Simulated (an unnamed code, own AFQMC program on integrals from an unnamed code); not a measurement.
**GeO+ (doublet): AFQMC on the coupled-cluster ladder, cc-pVDZ**

How near does AFQMC come to the top of the ladder for GeO+ (doublet)?

Method: cc-pVDZ, frozen cores; program: unnamed code, Gaussian basis, and an in-house AFQMC program on its integrals; all values are calculated.

The runs, in order: PBE (unrestricted); r2SCAN (unrestricted); PBE0 (unrestricted); B3LYP (unrestricted); wB97M-V (unrestricted); B2PLYP (unrestricted); CCSD(T) on UHF; CCSDT(Q) on UHF; CCSDTQ on UHF; CCSD(T) on UHF; CCSD(T) on UHF; PBE (unrestricted); r2SCAN (unrestricted); PBE0 (unrestricted); B3LYP (unrestricted); wB97M-V (unrestricted); B2PLYP (unrestricted); Phaseless AFQMC, CISD trial on UHF; Phaseless AFQMC, CISD trial on UHF; Phaseless AFQMC, CID trial on UHF.

## Step 1: The system

The geometry is a PBE0/def2-TZVP stationary point (not a proven minimum) of the parent state, kept for this charge and spin. No spin-orbit coupling is included. The filled d shell of Ge may be among the frozen orbitals whatever the setting's name suggests; the logs give the count.

2 atoms, charge 1, spin multiplicity 2.

Atoms are counted from 1 here; the program's logs count them from 0.

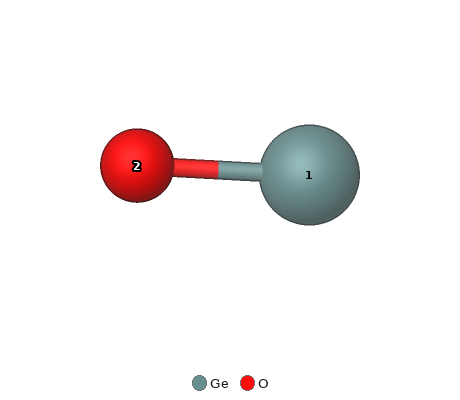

The geometry (germanium teal, oxygen red); atoms are numbered from 1 in the order of the file.

## Step 2: PBE (unrestricted)

Input file in.yaml:

```yaml
crystal:
  periodic: [false, false, false]
  atoms:
    - {symbol: Ge, position_ang: [0.000000, 0.000000, 0.000000]}
    - {symbol: O, position_ang: [0.000000, 0.000000, 1.850446]}
basis:
  gaussian: {orbitals: cc-pVDZ}
total_charge: 1
magnetization: {spin_polarized: true, initial_magnetization: 1}
hamiltonian: {xc: {name: PBE}}
output: {orbitals: {seedname: orbitals}}
```

Command:

```bash
dft run in.yaml --threads 1 --pin off --events-out ev --progress --plain --max-ram 5632MiB --backend cpu
```

What it wrote:

```text
Functional definition: PBE
  name "PBE"
  cite "Perdew, Burke & Ernzerhof, Phys. Rev. Lett. 77, 3865 (1996) doi:10.1103/PhysRevLett.77.3865"
  parent pbe
  parameter kappa = 0.804
  parameter beta = 0.06672455060314922
  exchange = pbe_x(kappa = kappa, mu = beta*pi^2/3)
  correlation = pbe_c(beta = beta)
458 factors; integrals over basis functions are off by at most 6.7e-4 eV
mean field evaluation 1: about -58500.6743 eV, gradient 9.0e1 eV
mean field evaluation 2: about -58187.8534 eV, gradient 1.5e2 eV
mean field evaluation 4: about -58534.4313 eV, gradient 3.8e1 eV
mean field evaluation 8: about -58543.0149 eV, gradient 3.6e-1 eV
mean field evaluation 16: about -58543.0162 eV, gradient 4.3e-5 eV
mean field evaluation 32: about -58542.2117 eV, gradient 7.4e0 eV
mean field evaluation 64: about -58542.6353 eV, gradient 8.0e-1 eV
mean field -58543.01617468 eV, -2151.4161625377 hartree, gradient 1.0e-5 eV, S^2 0.756833; 7 other end points of the search recorded, 0 dependent functions left out
reference -58543.01619786 eV, -2151.4161633896 hartree; 20, 19 occupied and 21, 22 virtual orbitals, 458 factors
Total energy: -58543.01619786 eV, -2151.4161633896 hartree
```

Wall time 2.4 s (1 thread of AMD EPYC 7R13 (Zen 3), shared host); peak memory 1.5 GiB.

From the report: ⟨S²⟩ of the determinant 0.757 (pure doublet: 0.75).

## Step 3: r2SCAN (unrestricted)

in.yaml: that of step 2 with these lines changed.

```diff
@@ -9,3 +9,2 @@
 magnetization: {spin_polarized: true, initial_magnetization: 1}
-hamiltonian: {xc: {name: PBE}}
-output: {orbitals: {seedname: orbitals}}
+hamiltonian: {xc: {name: r2SCAN}}
```

Launched as before.

What it wrote, cut to the lines that bear on the results:

```text
Functional definition: r2SCAN
  name "r2SCAN"
  cite "Furness, Kaplan, Ning, Perdew & Sun, J. Phys. Chem. Lett. 11, 8208 (2020) doi:10.1021/acs.jpclett.0c02405"
  cite "Furness, Kaplan, Ning, Perdew & Sun, J. Phys. Chem. Lett. 11, 9248 (2020) doi:10.1021/acs.jpclett.0c03077"
  parent r2scan
[...]
458 factors; integrals over basis functions are off by at most 6.7e-4 eV
[...]
mean field -58552.10752714 eV, -2151.7502635785 hartree, gradient 7.8e-6 eV, S^2 0.761664; 7 other end points of the search recorded, 0 dependent functions left out
reference -58552.10753503 eV, -2151.7502638683 hartree; 20, 19 occupied and 21, 22 virtual orbitals, 458 factors
Total energy: -58552.10753503 eV, -2151.7502638683 hartree
```

It took 6.5 s on 1 thread of AMD EPYC 7R13 (Zen 3), shared host; peak memory 1.5 GiB.

From the report: ⟨S²⟩ of the determinant 0.762 (pure doublet: 0.75).

## Step 4: PBE0 (unrestricted)

in.yaml: that of step 3 with these lines changed.

```diff
@@ -9,2 +9,3 @@
 magnetization: {spin_polarized: true, initial_magnetization: 1}
-hamiltonian: {xc: {name: r2SCAN}}
+hamiltonian: {xc: {name: PBE0}}
+output: {orbitals: {seedname: orbitals}}
```

The command is unchanged.

What it wrote, cut to the lines that bear on the results:

```text
Functional definition: PBE0
  name "PBE0"
  cite "Adamo & Barone, J. Chem. Phys. 110, 6158 (1999) doi:10.1063/1.478522"
  cite "Perdew, Burke & Ernzerhof, Phys. Rev. Lett. 77, 3865 (1996) doi:10.1103/PhysRevLett.77.3865"
  parent pbe
[...]
458 factors; integrals over basis functions are off by at most 6.7e-4 eV
[...]
mean field -58544.21707826 eV, -2151.4602949306 hartree, gradient 8.5e-6 eV, S^2 0.758152; 4 other end points of the search recorded, 0 dependent functions left out
reference -58544.21709565 eV, -2151.4602955694 hartree; 20, 19 occupied and 21, 22 virtual orbitals, 458 factors
Total energy: -58544.21709565 eV, -2151.4602955694 hartree
```

It took 2.4 s on 1 thread of AMD EPYC 7R13 (Zen 3), shared host; peak memory 1.5 GiB.

From the report: ⟨S²⟩ of the determinant 0.758 (pure doublet: 0.75).

## Step 5: B3LYP (unrestricted)

in.yaml: that of step 4 with these lines changed.

```diff
@@ -9,3 +9,2 @@
 magnetization: {spin_polarized: true, initial_magnetization: 1}
-hamiltonian: {xc: {name: PBE0}}
-output: {orbitals: {seedname: orbitals}}
+hamiltonian: {xc: {name: B3LYP}}
```

The command is unchanged.

What it wrote, cut to the lines that bear on the results:

```text
Functional definition: B3LYP
  name "B3LYP"
  cite "Stephens, Devlin, Chabalowski & Frisch, J. Phys. Chem. 98, 11623 (1994) doi:10.1021/j100096a001"
  cite "Becke, Phys. Rev. A 38, 3098 (1988) doi:10.1103/PhysRevA.38.3098"
  cite "Lee, Yang & Parr, Phys. Rev. B 37, 785 (1988) doi:10.1103/PhysRevB.37.785"
  cite "Vosko, Wilk & Nusair, Can. J. Phys. 58, 1200 (1980) doi:10.1139/p80-159"
[...]
458 factors; integrals over basis functions are off by at most 6.7e-4 eV
[...]
mean field -58554.85712541 eV, -2151.8513094510 hartree, gradient 7.7e-6 eV, S^2 0.757929; 4 other end points of the search recorded, 0 dependent functions left out
reference -58554.85728073 eV, -2151.8513151592 hartree; 20, 19 occupied and 21, 22 virtual orbitals, 458 factors
Total energy: -58554.85728073 eV, -2151.8513151592 hartree
```

Wall time 2.6 s (1 thread of AMD EPYC 7R13 (Zen 3), shared host); peak memory 1.5 GiB.

From the report: ⟨S²⟩ of the determinant 0.758 (pure doublet: 0.75).

## Step 6: wB97M-V (unrestricted)

in.yaml: that of step 5 with these lines changed.

```diff
@@ -9,2 +9,3 @@
 magnetization: {spin_polarized: true, initial_magnetization: 1}
-hamiltonian: {xc: {name: B3LYP}}
+hamiltonian: {xc: {name: wB97M-V}}
+output: {orbitals: {seedname: orbitals}}
```

Same command.

What it wrote, cut to the lines that bear on the results:

```text
Functional definition: wB97M-V
  name "wB97M-V"
  cite "Mardirossian & Head-Gordon, J. Chem. Phys. 144, 214110 (2016) doi:10.1063/1.4952647"
  cite "Becke, J. Chem. Phys. 107, 8554 (1997) doi:10.1063/1.475007"
  cite "Vydrov & Van Voorhis, J. Chem. Phys. 133, 244103 (2010) doi:10.1063/1.3521275"
  # Of w^i u^j: cxij and so on, Table III.
[...]
  gx(w, u) = 1 - cx + cx01*u + cx10*w
  gss(w, u) = css00 + css04*u^4 + css10*w + css20*w^2 + css43*w^4*u^3
  gos(w, u) = cos00 + cos10*w + (cos20 + cos21*u)*w^2 + (cos60 + cos61*u)*w^6
[...]
      + integral(e_c_pw_mod_opposite_spin*gos(b97_w_opposite, b97_u_opposite)) + vv10(b, c)
458 factors; integrals over basis functions are off by at most 6.7e-4 eV
107 factors; integrals over basis functions are off by at most 5.0e-6 eV
[...]
mean field -58550.09830564 eV, -2151.6764260501 hartree, gradient 9.0e-6 eV, S^2 0.758449; 4 other end points of the search recorded, 0 dependent functions left out
reference -58550.09833263 eV, -2151.6764270421 hartree; 20, 19 occupied and 21, 22 virtual orbitals, 458 factors
Total energy: -58550.09833263 eV, -2151.6764270421 hartree
```

Run time: 8.5 s. Hardware: 1 thread of AMD EPYC 7R13 (Zen 3), shared host; peak memory 1.5 GiB.

From the report: ⟨S²⟩ of the determinant 0.758 (pure doublet: 0.75).

## Step 7: B2PLYP (unrestricted)

in.yaml: that of step 6 with these lines changed.

```diff
@@ -9,3 +9,3 @@
 magnetization: {spin_polarized: true, initial_magnetization: 1}
-hamiltonian: {xc: {name: wB97M-V}}
-output: {orbitals: {seedname: orbitals}}
+hamiltonian: {xc: {name: B2PLYP}}
+correlation: {electrons: outside_noble_gas}
```

Launched as before.

What it wrote, cut to the lines that bear on the results:

```text
Functional definition: B2PLYP
  name "B2PLYP"
  cite "Grimme, J. Chem. Phys. 124, 034108 (2006) doi:10.1063/1.2148954"
  cite "Becke, Phys. Rev. A 38, 3098 (1988) doi:10.1103/PhysRevA.38.3098"
  cite "Lee, Yang & Parr, Phys. Rev. B 37, 785 (1988) doi:10.1103/PhysRevB.37.785"
[...]
458 factors; integrals over basis functions are off by at most 6.7e-4 eV
[...]
mean field -58538.92693355 eV, -2151.2658856982 hartree, gradient 2.3e-6 eV, S^2 0.760358; 5 other end points of the search recorded, 0 dependent functions left out
15 core orbitals not correlated: weight in the atoms' cores, before any rotation towards them, 0.994 or more for the frozen orbitals, at most 0.005 for the correlated occupied ones
reference -58538.92703197 eV, -2151.2658893151 hartree; 5, 4 occupied and 21, 22 virtual orbitals, 458 factors
second order -6.93388689 eV of doubles, -0.00000000 eV of singles
Total energy: -58540.79918143 eV, -2151.3346895388 hartree
```

It took 3.5 s on 1 thread of AMD EPYC 7R13 (Zen 3), shared host; peak memory 1.5 GiB.

From the report: ⟨S²⟩ of the determinant 0.760 (pure doublet: 0.75).

## Step 8: CCSD(T) on UHF

in.yaml: that of step 7 with these lines changed.

```diff
@@ -9,3 +9,2 @@
 magnetization: {spin_polarized: true, initial_magnetization: 1}
-hamiltonian: {xc: {name: B2PLYP}}
-correlation: {electrons: outside_noble_gas}
+correlation: {method: ccsd_t, electrons: outside_noble_gas, hamiltonian_folder: ham}
```

Command:

```bash
dft run in.yaml --threads 1 --pin off --events-out ev --progress --plain --max-ram 16896MiB --backend cuda --devices 0, --max-vram 18GiB
```

What it wrote, cut to the lines that bear on the results:

```text
Functional definition: HF
  name "HF"
  cite "Fock, Z. Phys. 61, 126 (1930) doi:10.1007/BF01340294"
  parent pbe
[...]
458 factors; integrals over basis functions are off by at most 6.7e-4 eV
[...]
mean field -58500.76791579 eV, -2149.8635676606 hartree, gradient 2.0e-6 eV, S^2 0.765354; 16 other end points of the search recorded, 0 dependent functions left out
determinant -58500.76791579 eV, -2149.8635676606 hartree, with singles and doubles -58506.77349587 eV, -2150.0842686579 hartree
determinant -58499.65018695 eV, -2149.8224918832 hartree, with singles and doubles -58506.07091431 eV, -2150.0584492618 hartree
determinant -58497.60403906 eV, -2149.7472973353 hartree, with singles and doubles -58502.59038497 eV, -2149.9305421677 hartree
determinant -58497.35470139 eV, -2149.7381343450 hartree, with singles and doubles -58502.52971204 eV, -2149.9283124787 hartree
determinant -58497.28239631 eV, -2149.7354771822 hartree, with singles and doubles -58505.37758929 eV, -2150.0329700370 hartree
determinant -58497.07506015 eV, -2149.7278577190 hartree, with singles and doubles -58502.37434622 eV, -2149.9226028899 hartree
15 core orbitals not correlated: weight in the atoms' cores, before any rotation towards them, 0.995 or more for the frozen orbitals, at most 0.004 for the correlated occupied ones
reference -58500.76791579 eV, -2149.8635676606 hartree; 5, 4 occupied and 21, 22 virtual orbitals, 458 factors
second order -5.37508252 eV of doubles, -0.00000000 eV of singles
cycle   1  -6.00700819 eV  change   -1.4e-3 eV  update   1.8e-3
[...]
cycle   9  -6.00931781 eV  change    6.7e-6 eV  update   3.9e-6
perturbative correction -0.19034789 eV, -0.0069951559 hartree
Total energy: -58506.96758149 eV, -2150.0914011729 hartree
```

It took 31 s on 1 × NVIDIA H100 80GB HBM3 with 1 thread of AMD EPYC 7R13 (Zen 3), shared host; peak host memory 1.5 GiB.

From the report: ⟨S²⟩ of the determinant 0.765 (pure doublet: 0.75); correlation -6.1997 eV; T1 0.032; largest double amplitude 0.06.

This run also writes the integrals to the folder ham.

## Step 9: CCSDT(Q) on UHF

in.yaml: that of step 8 with these lines changed.

```diff
@@ -9,2 +9,2 @@
 magnetization: {spin_polarized: true, initial_magnetization: 1}
-correlation: {method: ccsd_t, electrons: outside_noble_gas, hamiltonian_folder: ham}
+correlation: {method: ccsdt_q, electrons: outside_noble_gas}
```

Same command.

What it wrote, cut to the lines that bear on the results:

```text
Functional definition: HF
  name "HF"
  cite "Fock, Z. Phys. 61, 126 (1930) doi:10.1007/BF01340294"
  parent pbe
[...]
748 factors; integrals over basis functions are off by at most 1.8e-7 eV
[...]
mean field -58500.76806655 eV, -2149.8635732011 hartree, gradient 1.4e-6 eV, S^2 0.765353; 18 other end points of the search recorded, 0 dependent functions left out
determinant -58500.76806655 eV, -2149.8635732011 hartree, with singles and doubles -58506.77364734 eV, -2150.0842742241 hartree
determinant -58499.65035948 eV, -2149.8224982238 hartree, with singles and doubles -58506.07108253 eV, -2150.0584554436 hartree
determinant -58497.60419116 eV, -2149.7473029248 hartree, with singles and doubles -58502.59059137 eV, -2149.9305497528 hartree
determinant -58497.35485395 eV, -2149.7381399514 hartree, with singles and doubles -58502.52986872 eV, -2149.9283182366 hartree
determinant -58497.28254887 eV, -2149.7354827887 hartree, with singles and doubles -58505.37768585 eV, -2150.0329735855 hartree
determinant -58497.07521666 eV, -2149.7278634705 hartree, with singles and doubles -58502.37450626 eV, -2149.9226087713 hartree
15 core orbitals not correlated: weight in the atoms' cores, before any rotation towards them, 0.995 or more for the frozen orbitals, at most 0.004 for the correlated occupied ones
reference -58500.76806655 eV, -2149.8635732011 hartree; 5, 4 occupied and 21, 22 virtual orbitals, 748 factors
second order -5.37509134 eV of doubles, -0.00000000 eV of singles
cycle   1  -5.65677294 eV  change   -2.8e-1 eV  update   1.1e-1
[...]
cycle  26  -6.23327264 eV  change   -3.3e-7 eV  update   2.8e-7
perturbative correction -0.02533857 eV, -0.0009311754 hartree
Total energy: -58507.02667777 eV, -2150.0935729210 hartree
```

It took 44 s on 1 × NVIDIA H100 80GB HBM3 with 1 thread of AMD EPYC 7R13 (Zen 3), shared host; peak host memory 1.5 GiB.

From the report: ⟨S²⟩ of the determinant 0.765 (pure doublet: 0.75); correlation -6.2586 eV; T1 0.033; largest double amplitude 0.07.

## Step 10: CCSDTQ on UHF

in.yaml: that of step 9 with these lines changed.

```diff
@@ -9,2 +9,2 @@
 magnetization: {spin_polarized: true, initial_magnetization: 1}
-correlation: {method: ccsdt_q, electrons: outside_noble_gas}
+correlation: {method: ccsdtq, electrons: outside_noble_gas}
```

Launched as before.

What it wrote, cut to the lines that bear on the results:

```text
Functional definition: HF
  name "HF"
  cite "Fock, Z. Phys. 61, 126 (1930) doi:10.1007/BF01340294"
  parent pbe
[...]
748 factors; integrals over basis functions are off by at most 1.8e-7 eV
[...]
mean field -58500.76806655 eV, -2149.8635732011 hartree, gradient 1.4e-6 eV, S^2 0.765353; 18 other end points of the search recorded, 0 dependent functions left out
determinant -58500.76806655 eV, -2149.8635732011 hartree, with singles and doubles -58506.77364734 eV, -2150.0842742241 hartree
determinant -58499.65035948 eV, -2149.8224982238 hartree, with singles and doubles -58506.07108253 eV, -2150.0584554436 hartree
determinant -58497.60419116 eV, -2149.7473029248 hartree, with singles and doubles -58502.59059137 eV, -2149.9305497528 hartree
determinant -58497.35485395 eV, -2149.7381399514 hartree, with singles and doubles -58502.52986872 eV, -2149.9283182366 hartree
determinant -58497.28254887 eV, -2149.7354827887 hartree, with singles and doubles -58505.37768585 eV, -2150.0329735855 hartree
determinant -58497.07521666 eV, -2149.7278634705 hartree, with singles and doubles -58502.37450626 eV, -2149.9226087713 hartree
15 core orbitals not correlated: weight in the atoms' cores, before any rotation towards them, 0.995 or more for the frozen orbitals, at most 0.004 for the correlated occupied ones
reference -58500.76806655 eV, -2149.8635732011 hartree; 5, 4 occupied and 21, 22 virtual orbitals, 748 factors
second order -5.37509134 eV of doubles, -0.00000000 eV of singles
cycle   1  -5.65677294 eV  change   -2.8e-1 eV  update   1.1e-1
[...]
cycle  27  -6.25226473 eV  change    5.1e-7 eV  update   8.0e-7
Total energy: -58507.02033128 eV, -2150.0933396919 hartree
```

Run time: 66 s. Hardware: 1 × NVIDIA H100 80GB HBM3 with 1 thread of AMD EPYC 7R13 (Zen 3), shared host; peak host memory 1.5 GiB.

From the report: ⟨S²⟩ of the determinant 0.765 (pure doublet: 0.75); correlation -6.2523 eV; T1 0.033; largest double amplitude 0.07.

## Step 11: CCSD(T) on UHF

Input file in.yaml:

```yaml
crystal:
  periodic: [false, false, false]
  atoms:
    - {symbol: Ge, position_ang: [0.000000, 0.000000, 0.000000]}
    - {symbol: O, position_ang: [0.000000, 0.000000, 1.850446]}
basis:
  gaussian: {orbitals: def2-TZVPP}
total_charge: 1
magnetization: {spin_polarized: true, initial_magnetization: 1}
correlation: {method: ccsd_t, electrons: outside_noble_gas}
```

The command is unchanged.

What it wrote, cut to the lines that bear on the results:

```text
Functional definition: HF
  name "HF"
  cite "Fock, Z. Phys. 61, 126 (1930) doi:10.1007/BF01340294"
  parent pbe
[...]
525 factors; integrals over basis functions are off by at most 1.1e-3 eV
[...]
mean field -58502.46347591 eV, -2149.9258783459 hartree, gradient 1.5e-6 eV, S^2 0.766133; 15 other end points of the search recorded, 0 dependent functions left out
determinant -58502.46347591 eV, -2149.9258783459 hartree, with singles and doubles -58509.87151168 eV, -2150.1981186388 hartree
determinant -58501.34964696 eV, -2149.8849458869 hartree, with singles and doubles -58509.14263556 eV, -2150.1713329354 hartree
determinant -58499.23801571 eV, -2149.8073448696 hartree, with singles and doubles -58505.55637651 eV, -2150.0395403462 hartree
determinant -58499.01520833 eV, -2149.7991568495 hartree, with singles and doubles -58505.54265611 eV, -2150.0390361310 hartree
determinant -58498.72062487 eV, -2149.7883311069 hartree, with singles and doubles -58505.33330090 eV, -2150.0313424687 hartree
15 core orbitals not correlated: weight in the atoms' cores, before any rotation towards them, 0.995 or more for the frozen orbitals, at most 0.004 for the correlated occupied ones
reference -58502.46347591 eV, -2149.9258783459 hartree; 5, 4 occupied and 59, 60 virtual orbitals, 525 factors
second order -6.80348402 eV of doubles, -0.00000000 eV of singles
cycle   1  -7.34171493 eV  change   -6.3e-1 eV  update   1.8e-2
[...]
cycle  10  -7.35771050 eV  change   -2.3e-6 eV  update   5.6e-6
perturbative correction -0.29471545 eV, -0.0108305929 hartree
Total energy: -58510.11590186 eV, -2150.2070998123 hartree
```

Run time: 20 s. Hardware: 1 × NVIDIA H100 80GB HBM3 with 1 thread of AMD EPYC 7R13 (Zen 3), shared host; peak host memory 1.5 GiB.

From the report: ⟨S²⟩ of the determinant 0.766 (pure doublet: 0.75); correlation -7.6524 eV; T1 0.027; largest double amplitude 0.06.

## Step 12: CCSD(T) on UHF

in.yaml: that of step 11 with these lines changed.

```diff
@@ -6,3 +6,3 @@
 basis:
-  gaussian: {orbitals: def2-TZVPP}
+  gaussian: {orbitals: "def2-QZVPP.json"}
 total_charge: 1
```

Launched as before.

What it wrote, cut to the lines that bear on the results:

```text
Functional definition: HF
  name "HF"
  cite "Fock, Z. Phys. 61, 126 (1930) doi:10.1007/BF01340294"
  parent pbe
[...]
981 factors; integrals over basis functions are off by at most 9.1e-4 eV
[...]
mean field -58503.69885269 eV, -2149.9712776051 hartree, gradient 1.4e-6 eV, S^2 0.766300; 18 other end points of the search recorded, 0 dependent functions left out
determinant -58503.69885269 eV, -2149.9712776051 hartree, with singles and doubles -58511.67062210 eV, -2150.2642347273 hartree
determinant -58502.58096748 eV, -2149.9301960814 hartree, with singles and doubles -58510.94211386 eV, -2150.2374625434 hartree
determinant -58500.49134461 eV, -2149.8534038571 hartree, with singles and doubles -58507.30848077 eV, -2150.1039289903 hartree
determinant -58500.27688250 eV, -2149.8455225202 hartree, with singles and doubles -58507.32786054 eV, -2150.1046411836 hartree
determinant -58499.97694033 eV, -2149.8344998486 hartree, with singles and doubles -58507.10403175 eV, -2150.0964156274 hartree
determinant -58497.36030580 eV, -2149.7383403033 hartree, with singles and doubles -58504.18692515 eV, -2149.9892139372 hartree
15 core orbitals not correlated: weight in the atoms' cores, before any rotation towards them, 0.995 or more for the frozen orbitals, at most 0.004 for the correlated occupied ones
reference -58503.69885269 eV, -2149.9712776051 hartree; 5, 4 occupied and 126, 127 virtual orbitals, 981 factors
second order -7.36629104 eV of doubles, -0.00000000 eV of singles
cycle   1  -7.81472434 eV  change   -6.6e-1 eV  update   2.2e-2
[...]
cycle  10  -7.83745404 eV  change    4.8e-6 eV  update   1.1e-5
perturbative correction -0.33148223 eV, -0.0121817472 hartree
Total energy: -58511.86778896 eV, -2150.2714804759 hartree
```

Run time: 18 s. Hardware: 1 × NVIDIA H100 80GB HBM3 with 1 thread of AMD EPYC 7R13 (Zen 3), shared host; peak host memory 1.5 GiB.

From the report: ⟨S²⟩ of the determinant 0.766 (pure doublet: 0.75); correlation -8.1689 eV; T1 0.026; largest double amplitude 0.06.

(Part 1 of 2 ends here.)
